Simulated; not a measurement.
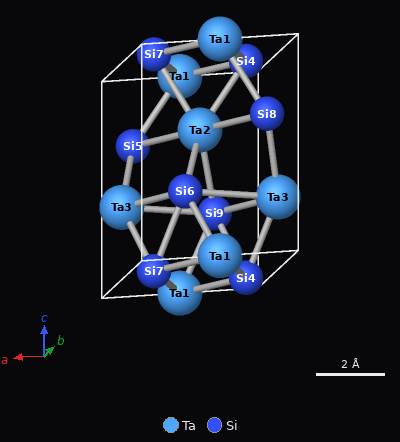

Fig. 1: The structure as given in the input (ball-and-stick view of the cell of the calculation, seen at an oblique angle; atoms are numbered from 1 in the order of the input). An atom can appear more than once, as a periodic image.

**TaSi₂: single-point calculation**

The run: single-point calculation of TaSi₂ (9 atoms in the cell). Method and program: DFT LDA, scalar-relativistic, plane waves, PAW, no spin polarisation.

The structure derives from an entry of the Crystallography Open Database. It belongs to a series of runs on one base structure; here: functional: LDA. Figures and captions count atoms from 1; the log counts them from 0 in places.

### Input
```yaml
crystal:
  lattice:
    - [4.7839004637, 0.0, 0.0]
    - [-2.3919502318, 4.1429793307, 0.0]
    - [0.0, 0.0, 6.57]
  atoms:
    - { symbol: Ta, position: [0.5, 0.0, 0.0] }
    - { symbol: Ta, position: [0.5, 0.5, 0.6666666667] }
    - { symbol: Ta, position: [0.0, 0.5, 0.3333333333] }
    - { symbol: Si, position: [0.15897, 0.31794, 0.0] }
    - { symbol: Si, position: [0.84103, 0.15897, 0.6666666667] }
    - { symbol: Si, position: [0.68206, 0.84103, 0.3333333333] }
    - { symbol: Si, position: [0.84103, 0.68206, 0.0] }
    - { symbol: Si, position: [0.15897, 0.84103, 0.6666666667] }
    - { symbol: Si, position: [0.31794, 0.15897, 0.3333333333] }
basis:
  ecutwfc: 420
kpoints:
  mp_grid: { grid: [12, 12, 6] }
hamiltonian:
  xc: lda
scf:
  occupations: { method: gaussian, width: 0.1 }
output:
  forces: true
  stress: true
  eigenvalues: true
  write_density: true
  write_potential: true
  elf: true
  volumetric_format: npy
```

Run on 2 threads of AMD EPYC (Zen 3), 189 GiB of memory available, shared host.

Launched with:
```bash
dft run input.yaml --threads 2 --pin off --max-ram 5120MiB --backend cpu --events-out ev --progress --plain --runs-dir out
```

### Log
```
Engine: dft, x86_64-unknown-linux-gnu
Pseudopotentials: kind: paw
Pseudopotential: Ta, paw, valence charge 13, recommended cutoff 420 eV (normal), Ta.paw
Pseudopotential: Si, paw, valence charge 4, recommended cutoff 420 eV (normal), Si.paw
Functional definition: SPW92
  exchange = slater_x
  correlation = pw_c
Crystal: 9 atoms, lattice volume = 130.215 Å³
Basis set: ecut = 420 eV, 2523 PW (Γ)
Bands: 41, of which v1, the nominal top of the filled ones, is band 32 counted from 1 (31 counted from 0)
Symmetry: 12 space group operations
Space group: P6422 (ITA 181), of the structure as read, at distance tolerance 5.1e-5 Å
k-points: 76 of 864 (time reversal used)
Non-local potential: Ta, projectors of the file, l = 0: 3, l = 1: 2, l = 2: 2, l = 3: 1
Non-local potential: Si, projectors of the file, l = 0: 2, l = 1: 2, l = 2: 2
PAW form: soft (Blöchl's): semilocal exchange-correlation on the pseudo side does not see the compensation charge
PAW frozen core: Ta, regenerated for the run's functional, and the local potential with it (the file was generated under x = pbe(κ = 0.804, μ = 0.2195149727645171), c = pbe(β = 0.06672455060314922))
PAW frozen core: Si, regenerated for the run's functional, and the local potential with it (the file was generated under x = pbe(κ = 0.804, μ = 0.2195149727645171), c = pbe(β = 0.06672455060314922))
PAW one-centre angular grid: Ta, 590 points (default); XC on 64 Gauss nodes
PAW one-centre angular grid: Si, 110 points (default); XC on 64 Gauss nodes
Initial density: superposition of atomic densities (neutral atoms: chi_scale 0, normalization atom), corrected by the library's trained network
Initial wavefunctions: pseudopotential atomic-orbital guess
Functional: x = slater, c = lda
SCF iter   1: F=—  HF=-32704.796584 eV  |F-HF|=—  |Δ(HF+E_count)|=         —  Δρ=7.43e-3  dr2=9.36e-2  ethr=1.77e-3  ⟨swp⟩=6.8  Hψ=14487  notcnv=0
preconditioner: auto → Kerker (q_TF=auto, 2.417 Å⁻¹)  [metal: Δε(μ)=0.016 eV  Ē_g=7.276 eV  σ=0.100 eV  W_gap=0.09  n_scr=22 (ndim 8)  ℏωp=20.3 eV  f_vac=0.000  D(μ)=3.55/eV (n_scr^D=22)]
SCF iter   2: F=—  HF=-32704.778477 eV  |F-HF|=—  |Δ(HF+E_count)|=   1.81e-2  Δρ=3.85e-3  dr2=1.74e-2  ethr=1.49e-4  ⟨swp⟩=1.8  Hψ=3938  notcnv=0
SCF iter   3: F=—  HF=-32704.774215 eV  |F-HF|=—  |Δ(HF+E_count)|=   4.26e-3  Δρ=9.91e-4  dr2=1.21e-3  ethr=2.76e-5  ⟨swp⟩=2.2  Hψ=3668  notcnv=0
SCF iter   4: F=—  HF=-32704.773845 eV  |F-HF|=—  |Δ(HF+E_count)|=   3.70e-4  Δρ=1.35e-4  dr2=2.40e-5  ethr=1.92e-6  ⟨swp⟩=2.1  Hψ=4194  notcnv=0
SCF iter   5: F=—  HF=-32704.773835 eV  |F-HF|=—  |Δ(HF+E_count)|=   9.49e-6  Δρ=1.42e-5  dr2=2.74e-7  ethr=3.81e-8  ⟨swp⟩=2.0  Hψ=4388  notcnv=0
SCF iter   6: F=-32704.773835 eV  HF=-32704.773835 eV  |F-HF|=4.73e-9  |Δ(HF+E_count)|=   3.03e-8  Δρ=2.21e-6  dr2=8.83e-9  ethr=1.59e-10  ⟨swp⟩=14.2  Hψ=22131  notcnv=0
SCF 1 converged in 6 iterations: F = -32704.773835 eV  dr2 = 8.83e-9
  greatest PAW one-centre occupation: 1.000 electrons in one spin orbital (limit 2), on the Ta atom at site 2 (counted from 0), in its partial waves of l = 0
SCF converged after 6 iterations
Free energy (F): -32704.773835 eV
Harris-Foulkes:  -32704.773835 eV  (|F-HF|=4.73e-9)
Internal energy: -32704.756115 eV  (E = F + TS)
E sigma→0 (E₀):  -32704.764975 eV
Entropy (-TS):   -0.017720 eV (-1.969 meV/atom)
Fermi energy:    14.910367 eV
--- Per-component energies (eV) ---
  E_band       = -271.538925
  E_kinetic    = 1364.118414
  E_local      = -2365.785230  (includes V_loc(G=0)·N_el)
  E_nonlocal   = 219.846840
  E_hartree    = 897.767916
  E_xc         = -991.781731
  E_vxc        = -911.257932  (∫ρ·V_xc dr)
  E_paw        = -27364.591818  (= ΣΔE_a)
  E_vpaw       = -373.995084  (= ΣTr[D̂ρ^β])
  E_aug_tail   = 0.000469  (compensation charges beyond the density's cutoff)
  E_ewald      = -4465.613668
  E_core_change = 1.282693  (= ΣΔE_core)
  E_smearing   = -0.017720  (= −TS)
  E_closure    = -0.000000  (closes the sum)
  Σ components = -32704.773835   (vs F -32704.773835, Δ=0.00e0)
--- Forces (eV/Å), atoms counted from 1 ---
  atom   1  Ta     0.00000000     0.00000000    -0.00000000
  atom   2  Ta    -0.00000000    -0.00000000     0.00000000
  atom   3  Ta     0.00000000    -0.00000000    -0.00000000
  atom   4  Si     0.00000000     0.03765982    -0.00000000
  atom   5  Si    -0.03261436     0.01882991     0.00000000
  atom   6  Si    -0.03261436    -0.01882991    -0.00000000
  atom   7  Si    -0.00000000    -0.03765982    -0.00000000
  atom   8  Si     0.03261436    -0.01882991     0.00000000
  atom   9  Si     0.03261436     0.01882991    -0.00000000
  max |Σ_I F_I| component: 2.01e-16 eV/Å
--- Stress (GPa, compression-positive) ---
       -5.532846      -0.000000       0.000000
       -0.000000      -5.532846       0.000000
        0.000000      -0.000000      -5.897543
  P = ⅓ Tr σ = -5.6544 GPa (-56.544 kbar)
--- Band table (eV; the first three rows and the last of 76) ---
  k-point 0: bands = ["-52.7041", "-52.6887", "-52.6887", "-19.3908", "-19.3908", "-19.3870", "-19.3236", "-19.3236", "-19.2276", "-19.2252", "-19.2155", "-19.2155", "1.5981", "4.9071", "4.9071", "8.4168", "8.9656", "8.9656", "9.1217", "9.1217", "10.1082", "11.0977", "11.0977", "11.4735", "12.4135", "12.4135", "12.4371", "12.4371", "12.5176", "12.7467", "12.7467", "13.5004", "15.6335", "17.8962", "17.8962", "18.2818", "18.4163", "18.4410", "18.7623", "18.7623", "18.9034"]
  k-point 1: bands = ["-52.7035", "-52.6920", "-52.6860", "-19.4169", "-19.3823", "-19.3577", "-19.3274", "-19.3238", "-19.2347", "-19.2317", "-19.2271", "-19.1980", "1.7070", "4.0362", "5.7708", "8.5091", "8.6915", "9.0203", "9.2905", "9.4895", "10.0812", "10.2349", "10.8525", "11.1713", "12.2300", "12.4941", "12.6333", "12.6997", "12.7226", "12.8527", "13.2642", "13.4490", "15.9986", "17.2953", "17.8454", "18.2252", "18.4453", "18.4747", "18.6715", "18.8234", "18.9225"]
  k-point 2: bands = ["-52.7017", "-52.6956", "-52.6842", "-19.4335", "-19.3692", "-19.3333", "-19.3309", "-19.3211", "-19.2550", "-19.2393", "-19.2320", "-19.1854", "2.0284", "3.2291", "6.5439", "8.5116", "8.7731", "9.1339", "9.1449", "9.6032", "9.9979", "10.2174", "10.3010", "10.5584", "12.1698", "12.3968", "12.5447", "12.6763", "12.8807", "13.0153", "13.3371", "14.6840", "16.5228", "17.4514", "17.4849", "17.8915", "18.3592", "18.4065", "18.6150", "18.8175", "18.8479"]
  k-point 75: bands = ["-52.6988", "-52.6913", "-52.6913", "-19.4301", "-19.4080", "-19.4080", "-19.3006", "-19.3006", "-19.2519", "-19.2152", "-19.2152", "-19.1963", "4.5081", "4.5081", "5.0862", "5.9423", "5.9423", "7.0369", "9.7136", "10.1214", "10.1214", "10.3860", "12.1507", "12.1507", "12.4011", "12.4011", "12.4098", "12.5774", "14.1520", "14.1520", "14.7457", "14.7457", "15.8248", "16.4973", "16.4973", "17.1761", "17.7323", "17.7323", "18.3435", "18.4011", "18.4011"]
```

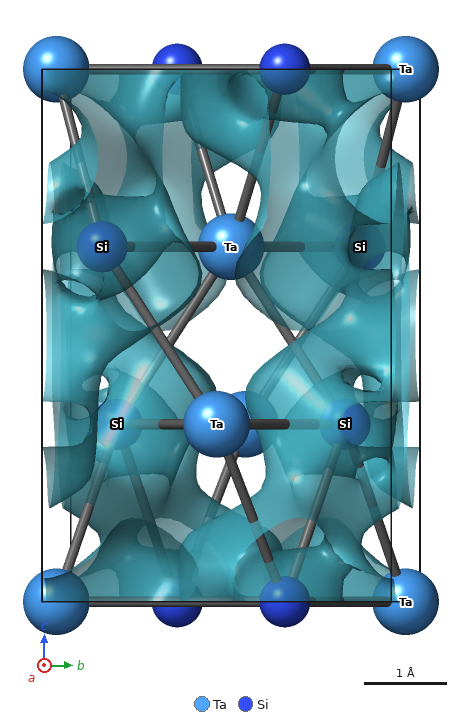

Fig. 2: Isosurface of the electron localisation function at 0.55 (cyan), seen at an oblique angle. Only the valence region is drawn (cores and ρ < 0.01 e/Å³ removed). Sticks mark near contacts. The outline is the cell set on symmetry axes. The ELF exceeds this value in channels that run through the cell in one direction, counted in one cell of 9 atoms. Along the contacts the grid gives the following. Si–Si (2.56 Å): the ELF peaks at about 0.75 between the atoms, as expected for localised, shared-pair bonding. Ta–Si (2.61 Å): the ELF is about 0.40 at the midpoint. Core electrons are frozen (PAW), so the fields are smoothed inside the atomic spheres.

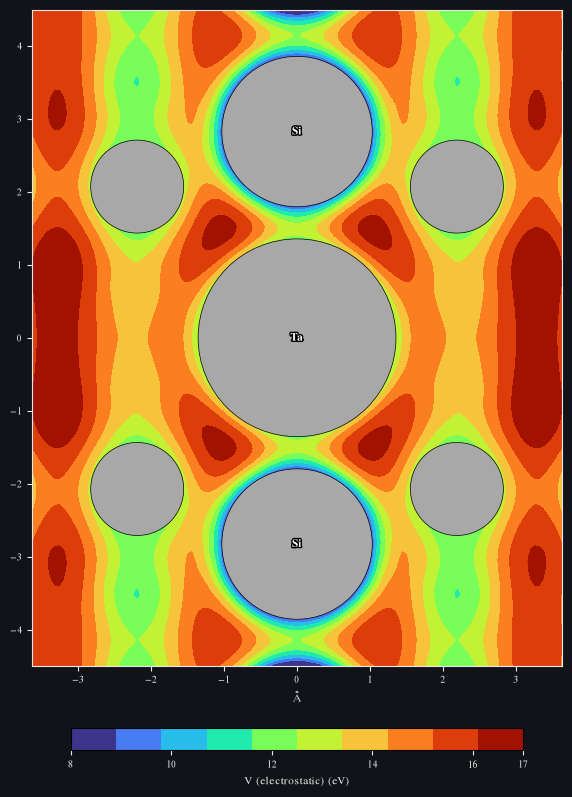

Fig. 3: Electrostatic potential (local pseudopotential plus Hartree) felt by an electron on the (110) plane of the conventional cell. Grey discs, where drawn, cover atomic cores. Outside the cores the potential energy rises away from the atoms and is highest about 1.7 Å from the nearest atoms; outside the discs it spans about 8 eV, and its zero is arbitrary.

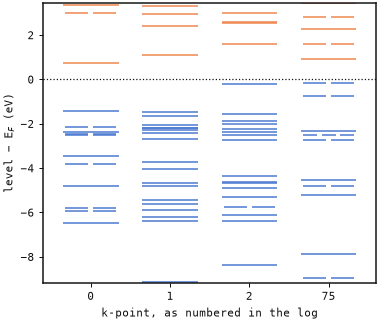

Fig. 4: Kohn–Sham levels near the Fermi level (dotted) at the few k-points that the log prints; levels within 0.02 eV of each other stand side by side. The system is metallic on the full mesh.

### Summary

| quantity | value |
| --- | --- |
| outcome | converged |
| space group (tolerance 0.01 Å) | P6₄22 (181) |
| electrons treated | 63 |
| free energy | −32704.7738 eV |
| Fermi energy | 14.910 eV |
| gap on the k-point mesh | none (metallic) |
| pressure | −5.65 GPa |
| largest force (length of the vector) | 0.038 eV/Å |
| wall time | 73 s (CPU time 1.7 min) |
| peak memory | 0.57 GiB |

### Remarks

Spin–orbit coupling is left out, which matters for Ta. The cell is under a tension of 5.7 GPa at this level, so it is not at its equilibrium volume.
